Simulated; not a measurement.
# Charge state +1 of Co_Li in LiF (Fm-3m), part 2 of 2

How does the lattice of LiF (Fm-3m) respond to Co_Li at charge +1, and which states lie at the filling edge? The model is a cell of 54 host atoms with 1 Li taken out and 1 Co put in.

Plane-wave PAW DFT, PBEsol; relaxation and single points of a defect supercell at fixed charge in a uniform background.

So far: The starting structure; Relaxation, PBEsol.

## 2. Relaxation, PBEsol (continued)

Level of this step: plane-wave PAW DFT, PBEsol; relaxation of all atoms of a defect supercell at fixed charge in a uniform background; PAW set soft_1.

Relaxation path:

| step | energy less that of the first step (eV) | largest force component (eV/Å) |
| --- | --- | --- |
| 1 | 0.0000 | 0.8261 |
| 2 | -0.3482 | 0.6139 |
| 3 | -0.5245 | 0.3468 |
| 4 | -0.5794 | 0.0872 |
| 5 | -0.5847 | 0.1149 |
| 6 | -0.5874 | 0.0122 |
| 7 | -0.5874 | 0.0122 |
| 8 | -0.5875 | 0.0063 |
| 9 | -0.5876 | 0.0080 |
| 10 | -0.5876 | 0.0087 |
| 11 | -0.5878 | 0.0111 |
| 12 | -0.5879 | 0.0153 |

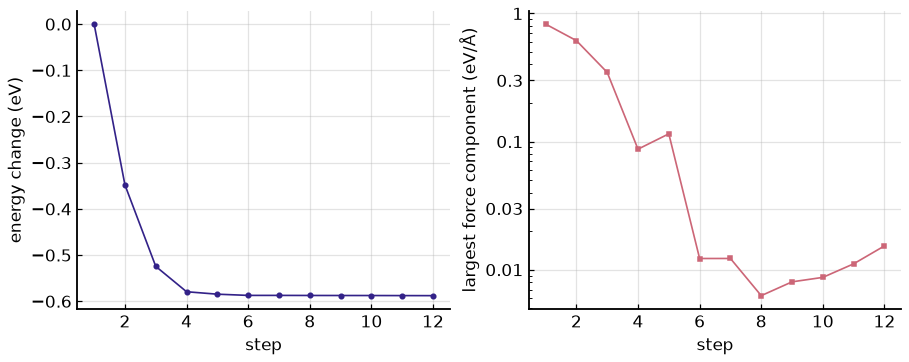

Energy and largest force along the relaxation.

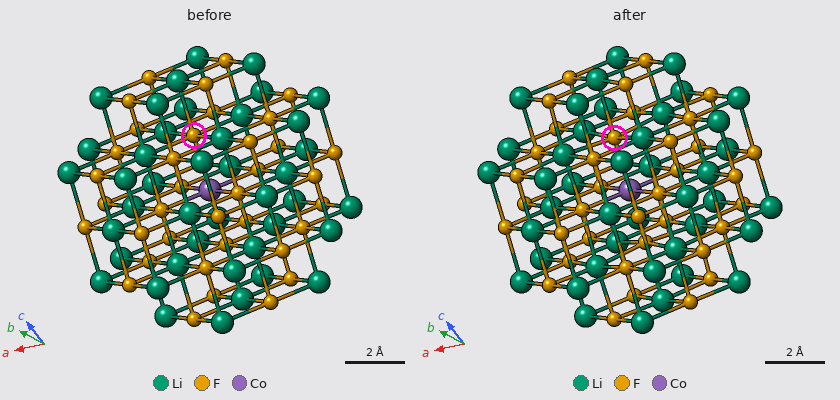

Before and after: the atoms that start within 5 Å of the centre. F34, which moves most, is ringed if it is among them.

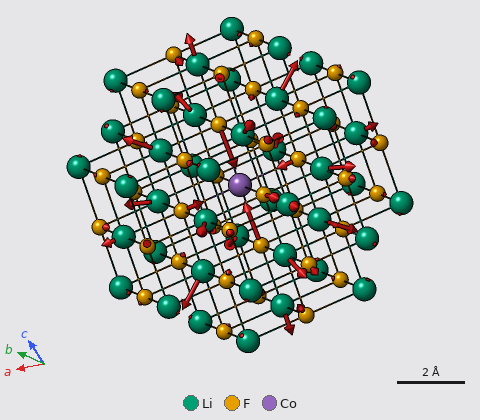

Displacements in the relaxation from the typed sites near the centre, exaggerated, the mean shift taken out; the longest in the cell stands for 0.09 Å.

The atoms that moved most (Å, from the sites as typed, ahead of the random displacement, the mean shift of all atoms taken out):

| atom | dx | dy | dz | length |
| --- | --- | --- | --- | --- |
| F34 | -0.087 | -0.002 | -0.002 | 0.087 |
| F44 | 0.084 | 0.002 | 0.002 | 0.085 |
| Li49 | -0.030 | -0.067 | -0.001 | 0.074 |
| Li9 | -0.030 | 0.067 | 0.001 | 0.074 |
| Li53 | 0.030 | 0.066 | 0.001 | 0.072 |
| Li15 | -0.001 | 0.063 | 0.036 | 0.072 |
| Li33 | 0.000 | -0.063 | -0.035 | 0.072 |
| Li47 | 0.000 | 0.063 | -0.035 | 0.072 |

The largest force component ends at 0.0153 eV/Å, within the tolerance of 0.02 eV/Å. The energy fell by 0.59 eV, counted from the randomly displaced start.

Neighbours of Co51 at the end:

| atom | distance (Å) |
| --- | --- |
| F34 | 1.918 |
| F44 | 1.918 |
| F50 | 1.964 |
| F28 | 1.965 |
| F46 | 2.060 |
| F32 | 2.060 |
| Li21 | 2.901 |
| Li49 | 2.901 |
| Li9 | 2.901 |
| Li53 | 2.902 |
| Li13 | 2.902 |
| Li37 | 2.902 |
| Li47 | 2.902 |
| Li45 | 2.902 |
| Li33 | 2.903 |
| Li15 | 2.903 |

## 3. Single point

The relaxed structure is kept and the sampling changed to a 2×2×2 shifted mesh. This run also reports how far each state near the gap is spread, and the spin density at the nuclei.

The sampling is now a 2×2×2 shifted mesh.

qp1_M1.point/input.yaml

```yaml
crystal:
  checkpoint: "../qp1_M1.relax_smeared.run"
  host: checkpoint
total_charge: 1
basis:
  ecutwfc: 420
  xc_grid: 2
hamiltonian:
  xc: pbesol
  pseudopotentials: { kind: paw, paw: { folder: soft_1 }, xc_functional: pbe }
kpoints:
  mp_grid: { grid: [2, 2, 2], shift: [0.5, 0.5, 0.5] }
magnetization:
  spin_polarized: true
  initial_magnetization: 1
  spin_locking: { lock_magnetization: hard }
scf:
  occupations: { method: fermi_dirac, width: 0.01 }
  max_iter: 80
output:
  forces: true
  eigenvalues: true
  charged_corrections:
    epsilon: 2.09
    static_epsilon: 9.46
    defect_position: [0.666667, 0.666667, 0.333333]
  eigenstates: { localisation: true }
  populations: true
  efg: {}
  band_densities: [{ bands: [v1, v1] }, { bands: [c1, c1] }]
  write_density: true
  write_potential: true
  volumetric_format: npy
checkpoint:
  read: "../qp1_M1.relax_smeared.run"
  write: "../qp1_M1.point.run"
  compress: false
  write_wavefunctions: false
  write_every: 100000
```

Launch:

```sh
dft run input.yaml --threads 4 --pin off --max-ram 7536MiB --backend cpu --events-out ev --progress --plain --runs-dir out
```

Numbers of over 12 decimals in the logs are rounded to 6 here.

Log:

```text
[...]
crystal.checkpoint: the structure is that of <dir>, a `relax` run, at its step 12: its result, under pbesol at a charge of 1 e; 54 atoms read, 1 with a starting moment; crystal.structure_sha256 for this input is
[...]
Crystal: 54 atoms, lattice volume = 434.138 Å³
Basis set: ecut = 420 eV, 8441 PW (Γ), exchange–correlation on 120×120×120 points (8 copies of the dense FFT grid, shifted against one another)
Bands: 196, of which v1, the nominal top of the filled ones, is band 142 counted from 1 (141 counted from 0)
Symmetry: 1 space group operations
[...]
k-points: 4 of 8 (time reversal used)
[...]
Stability of the state it starts from, as read at its close in the collinear treatment: not read negative (Ritz values of 1 − χ₀K, real part plus size of imaginary part, from 0.41 to 0.43, by its mixing steps under no symmetry); [...]
Starting moments: Σ|m| = 1 μB on 1 of 54 sites; this step starts from the density that it was given
[...]
iter 1 solved again at ethr=6.67e-7 eV; its pass at ethr=3.10e-3 eV (dr2=1.89e-3 eV) is discarded
SCF iter   1: F=—  HF=-32067.185947 eV  |F-HF|=—  |Δ(HF+E_count)|=         —  Δρ=4.62e-4 (↑4.62e-4 ↓4.25e-4)  dr2=2.11e-3  dr2_m=3.10e-5  M=1.000 μB ∫|m|=1.283 μB  β_m=0.30  ethr=6.67e-7  ⟨swp⟩=14.2  Hψ=15599  notcnv=0  defer=19
[...]
spin=Collinear: Resta preconditioning applied to the charge; magnetization (m = ρ↑ − ρ↓) channel mixes plain (no charge-response kernel on spin).
SCF iter   2: F=—  HF=-32067.185475 eV  |F-HF|=—  |Δ(HF+E_count)|=   4.72e-4  Δρ=2.31e-4 (↑2.31e-4 ↓2.01e-4)  dr2=4.38e-4  dr2_m=1.73e-5  M=1.000 μB ∫|m|=1.283 μB  β_m=0.41  ethr=6.67e-7  ⟨swp⟩=3.6  Hψ=2464  notcnv=0  defer=13
[...]
SCF iter  10: F=-32067.186040 eV  HF=-32067.186040 eV  |F-HF|=2.04e-8  |Δ(HF+E_count)|=   1.28e-7  Δρ=1.98e-6 (↑1.98e-6 ↓1.79e-6)  dr2=2.78e-8  dr2_m=2.73e-9  M=1.000 μB ∫|m|=1.283 μB  ethr=2.43e-11  ⟨swp⟩=8.0  Hψ=8318  notcnv=0
SCF 1 converged in 10 iterations: F = -32067.186040 eV  dr2 = 2.78e-8
[...]
SCF converged after 10 iterations
[...]
Magnetization: 1.0000 μB (142.0000 up, 141.0000 down)
Absolute magnetization: 1.4686 μB (∫|ρ↑−ρ↓|, with the PAW one-centre terms)
[...]
Per-site moments (μB) at R_I (Å): [(0.0003288, 0.813245), (0.000126295, 0.807790), (-1.940247254372945e-6, 0.826884), [... 51 left out ...]
Free energy (F): -32067.186040 eV
[...]
Internal energy: -32067.186040 eV  (E = F + TS)
E sigma→0 (E₀):  -32067.186040 eV
Fermi energy:    5.229288 (↑ 5.166487, ↓ 5.575517) eV
[...]
--- Forces (eV/Å), atoms counted from 1 ---
  atom   1  Li    -0.00388500     0.00095700     0.00453686
  atom   2  F     -0.00213741    -0.00211234    -0.00038576
  [... 25 atoms left out ...]
  atom  28  F     -0.00782088     0.00011821    -0.00650046
  [... 3 atoms left out ...]
  atom  32  F     -0.00153325     0.00831031     0.00513041
  atom  33  Li     0.00185932     0.00069041    -0.00264355
  atom  34  F      0.02270285     0.00614900     0.00918264
  [... 9 atoms left out ...]
  atom  44  F     -0.01983647    -0.00507118    -0.00900186
  atom  45  Li     0.00363470     0.00084207     0.00110177
  atom  46  F      0.00023113    -0.00689075    -0.00221520
  [... 2 atoms left out ...]
  atom  49  Li     0.00313046     0.00068942     0.00087737
  atom  50  F      0.00678284    -0.00182472     0.00984305
  atom  51  Co     0.00307402     0.00011249    -0.00392102
  [... 3 atoms left out ...]
  max |Σ_I F_I| component: 2.53e-7 eV/Å
--- PAW observables at the nuclei: V_zz in 10²¹ V/m², potentials from the cell's mean, atoms counted from 1 ---
  [... 54 lines on atoms farther from the defect left out ...]
  atom  28  F  V_zz =    +6.921097   η = 0.0598   by run symmetry: allowed
            electrostatic potential = -734.344544 V   contact ρ = 3115.506802 e/Å³   contact ρ_s (e/Å³): all electrons +0.193138, valence +0.226367
  [... 6 lines on atoms farther from the defect left out ...]
  atom  32  F  V_zz =    +4.563773   η = 0.0707   by run symmetry: allowed
[...]
atom  33  Li V_zz =    +0.042696   η = 0.7504   by run symmetry: allowed
[...]
atom  34  F  V_zz =    +8.620568   η = 0.0069   by run symmetry: allowed
[...]
atom  44  F  V_zz =    +8.624077   η = 0.0074   by run symmetry: allowed
[...]
atom  45  Li V_zz =    -0.045600   η = 0.5613   by run symmetry: allowed
[...]
atom  46  F  V_zz =    +4.564147   η = 0.0702   by run symmetry: allowed
[...]
atom  49  Li V_zz =    +0.044322   η = 0.8107   by run symmetry: allowed
[...]
atom  50  F  V_zz =    +6.924604   η = 0.0602   by run symmetry: allowed
[...]
atom  51  Co V_zz =    -8.722987   η = 0.3906   by run symmetry: allowed
[...]
--- Charged-cell corrections in eV (Makov–Payne, q = +1.000 e, ε = 2.090 of the electrons, 9.460 with the ions) ---
[...]
E_corr1          = +1.314032  (monopole, q²α_M/2εL)
  F Makov-Payne    = n/a  (the rows are of the electrons' constant alone; dft place-levels tells what screens the charge)
[...]
--- Band table (eV; the first three rows and the last of 8) ---
[...]
[... further k-points left out ...]
--- Löwdin populations: 54 sites ---
  site symbol       q [e]    m [muB]
     0     Li      2.2158     0.0004
     1      F      7.7172     0.0001
  [... 25 atoms left out ...]
    27      F      7.6374     0.0157
  [... 3 atoms left out ...]
    31      F      7.6674     0.0431
    32     Li      2.2211    -0.0000
    33      F      7.6181    -0.0060
  [... 9 atoms left out ...]
    43      F      7.6182    -0.0060
    44     Li      2.2203     0.0000
    45      F      7.6674     0.0431
  [... 2 atoms left out ...]
    48     Li      2.2208    -0.0000
    49      F      7.6373     0.0157
    50     Co     15.8329     0.8918
  [... 3 atoms left out ...]
  spilling = 0.005572 (of n_electrons = 283.000000)
--- Band densities, each state counted as filled ---
  window                                       electrons  max residual (eV)  cut levels
  bands: [v1, v1]                    1.000000 + 1.000000             6.0e-5           0
  bands: [c1, c1]                    1.000000 + 1.000000             7.5e-5           0
```

The job ended after 1.9 min (4 threads of Arm Neoverse V1, shared host; peak memory 2 GiB; 7.2 min of CPU time).

Under PBEsol at a 2×2×2 shifted mesh the largest force component on this structure is 0.02 eV/Å.

From eigenstates.tsv, first k-point; energies on the run's zero. The participation number counts the atoms that a state is spread over, of 54; bands count from 0.

| spin | band | energy (eV) | occupation | participation | largest share on | share |
| --- | --- | --- | --- | --- | --- | --- |
| down | 135 | 1.311 | 1.00 | 15.3 | F24 | 0.09 |
| down | 136 | 1.382 | 1.00 | 22.3 | F6 | 0.06 |
| down | 137 | 1.392 | 1.00 | 20.9 | F52 | 0.07 |
| down | 138 | 4.721 | 1.00 | 1.3 | Co51 | 0.87 |
| down | 139 | 4.770 | 1.00 | 1.3 | Co51 | 0.87 |
| down | 140 | 4.923 | 1.00 | 1.3 | Co51 | 0.88 |
| down | 141 | 6.235 | 0.00 | 1.5 | Co51 | 0.80 |
| down | 142 | 6.853 | 0.00 | 1.4 | Co51 | 0.83 |
| down | 143 | 10.249 | 0.00 | 31.8 | Co51 | 0.10 |
| down | 144 | 11.527 | 0.00 | 47.7 | Co51 | 0.04 |
| down | 145 | 11.977 | 0.00 | 47.6 | F6 | 0.04 |
| up | 136 | 1.381 | 1.00 | 22.1 | F6 | 0.06 |
| up | 137 | 1.391 | 1.00 | 20.8 | F22 | 0.07 |
| up | 138 | 4.198 | 1.00 | 1.3 | Co51 | 0.87 |
| up | 139 | 4.283 | 1.00 | 1.4 | Co51 | 0.86 |
| up | 140 | 4.416 | 1.00 | 1.3 | Co51 | 0.88 |
| up | 141 | 4.807 | 1.00 | 1.6 | Co51 | 0.77 |
| up | 142 | 5.541 | 0.00 | 1.6 | Co51 | 0.79 |
| up | 143 | 10.207 | 0.00 | 30.0 | Co51 | 0.11 |
| up | 144 | 11.512 | 0.00 | 47.4 | Co51 | 0.04 |
| up | 145 | 11.968 | 0.00 | 47.4 | F6 | 0.04 |
| up | 146 | 12.120 | 0.00 | 43.1 | F34 | 0.05 |

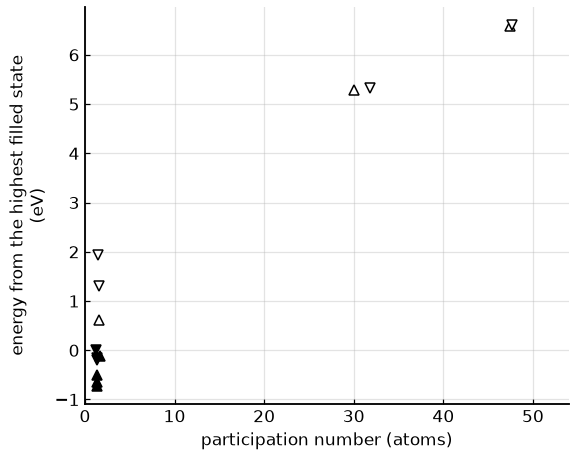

States next to the filling edge at the first k-point: energy against spread. Filled marks are occupied, open marks empty; triangles up and down are the spins.

Under PBEsol at the first k-point of a 2×2×2 shifted mesh, the highest filled state is spin down, spread over 1 of 54 atoms, and the lowest empty one, 0.62 eV above it, is spin up, spread over 2 of 54 atoms.

Valence electrons by atom (Löwdin), nearest atoms first, with the excess over far atoms of the same element, which can also hold differences between inequivalent host sites (the log counts sites from 0):

| atom | distance from the centre (Å) | electrons | excess |
| --- | --- | --- | --- |
| Co51 | 0.00 | 15.833 | - |
| F44 | 1.92 | 7.618 | -0.099 |
| F34 | 1.92 | 7.618 | -0.099 |
| F28 | 1.96 | 7.637 | -0.080 |
| F50 | 1.97 | 7.637 | -0.080 |
| F32 | 2.06 | 7.667 | -0.050 |
| F46 | 2.06 | 7.667 | -0.050 |
| Li45 | 2.90 | 2.220 | 0.003 |

The largest moments in the atoms' spheres: Co51 0.84, F46 0.04, F32 0.04, F28 0.01, F50 0.01, F34 -0.01 μB.

Isotropic hyperfine couplings from the contact spin densities (Fermi contact term with core polarisation, no dipolar part), the largest:

| atom | isotope | distance from the centre (Å) | contact spin density (e/Å³) | A (MHz) |
| --- | --- | --- | --- | --- |
| F46 | 19F | 2.06 | 0.460 | 286.7 |
| F32 | 19F | 2.06 | 0.460 | 286.5 |
| Co51 | 59Co | 0.00 | -1.04 | -162.5 |
| F28 | 19F | 1.96 | 0.193 | 120.4 |
| F50 | 19F | 1.97 | 0.193 | 120.3 |
| F34 | 19F | 1.92 | 0.0249 | 15.5 |
| F44 | 19F | 1.92 | 0.0248 | 15.5 |
| F14 | 19F | 4.47 | 0.00553 | 3.4 |
| F10 | 19F | 4.46 | 0.00550 | 3.4 |
| Li11 | 7Li | 4.04 | 0.00656 | 1.7 |

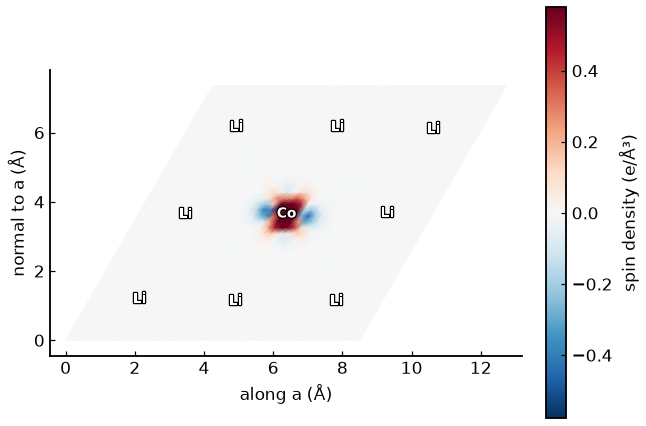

Spin density in the ac plane at fractional y = 0.667, through the centre, with atoms of Li and Co within 0.45 Å of it.

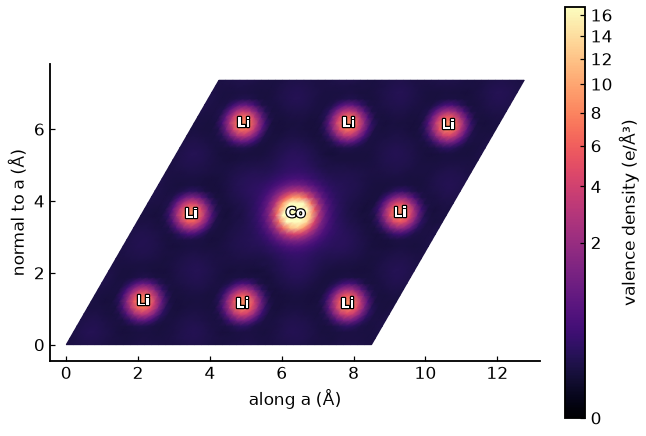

Valence density in the ac plane at fractional y = 0.667, through the centre, with atoms of Li and Co within 0.45 Å of it. It is the smooth field of the valence electrons, not physical close to the nuclei. The colour scale is stretched toward low values.

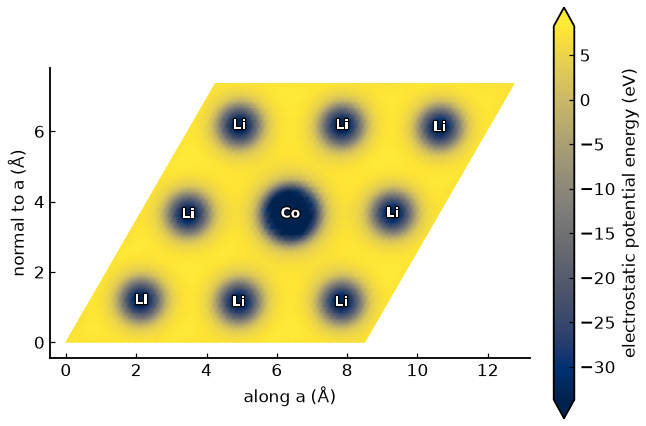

Electrostatic potential energy in the ac plane at fractional y = 0.667, through the centre, with atoms of Li and Co within 0.45 Å of it. With pseudopotentials it is smooth inside the atoms' cores, unlike the true potential.

From the caveats of place-levels on the PBEsol run of this state at a 2×2×2 shifted mesh, each cut to its opening words:

- charge +1 (1 μB): its alignment with the host at atomic sites is doubtful: the cell is too small to show whether the defect's potential has decayed: take a larger one

## 4. Outcome

| Property | Result |
| --- | --- |
| charge | +1 |
| total moment | 1.00 μB, locked in the input |
| energy over the lowest state of this charge, uncorrected | 0.52 eV |
| energy gained in the first finished relaxation of this state as set up | 0.59 eV, from the randomly displaced start |
| largest displacement from the ideal sites | 0.09 Å |
| neighbours of Co51 | F 1.92, F 1.92, F 1.96, F 1.96, F 2.06, F 2.06 Å |
| correction by place-levels, image charge and alignment (PBEsol) | 0.70 eV |
| move of Co51 off its site | 0.00 Å |
| highest filled state at the first k-point | spin down, spread over 1 of 54 atoms |
| lowest empty state at the first k-point | 0.62 eV above it, spin up, spread over 2 of 54 atoms |
| largest moment in an atom's sphere | 0.84 μB on Co51 |
| largest contact hyperfine coupling | 287 MHz (19F, F46) |

**Reading.** At charge +1 the cell relaxes by 0.59 eV from its start (a figure that depends in part on that start) in its first finished relaxation; after the last one (PBEsol) atoms stand up to 0.09 Å from the ideal sites; at the first k-point the highest filled state is spread over 1 of 54 atoms and the lowest empty one lies 0.62 eV above it. place-levels (PBEsol) holds charge +1 at 3 μB (lowest) and 1 μB (0.50 eV over the lowest), and puts (+2/+1) at 1.93 eV and (+1/0) at 4.78 eV above the valence top, with a gap of 9.06 eV. Another run of this charge, with another spin or start, lies 0.52 eV lower under PBEsol at a 2×2×2 shifted mesh, so this is not the ground state. The energy fell by 0.588 eV from the randomly displaced start; against the sites as typed, F34 ends farthest off, by 0.09 Å, once the mean shift is taken out. Fixed occupations did not converge here, and a width of 0.01 eV did. Limits: the images are only 8.5 Å apart; PBEsol makes the gap too small and tends to spread out bound carriers.

[Logs are printed without paths, hosts, clocks, repeated set-up lines and the standing remarks that a program may print on its own settings, such as how far it seeks lower states.]

[Hosts, paths, dates, database ids (printed as entryN), source tags and the programs' standing remarks are cut or masked in the printed files.]

[A defect's name tells the site on which it was built; relaxed atoms can leave that site.]

[For some hosts the program warned that the k-mesh of the response run may be too coarse for force constants and the static dielectric constant; such warnings are not shown here.]
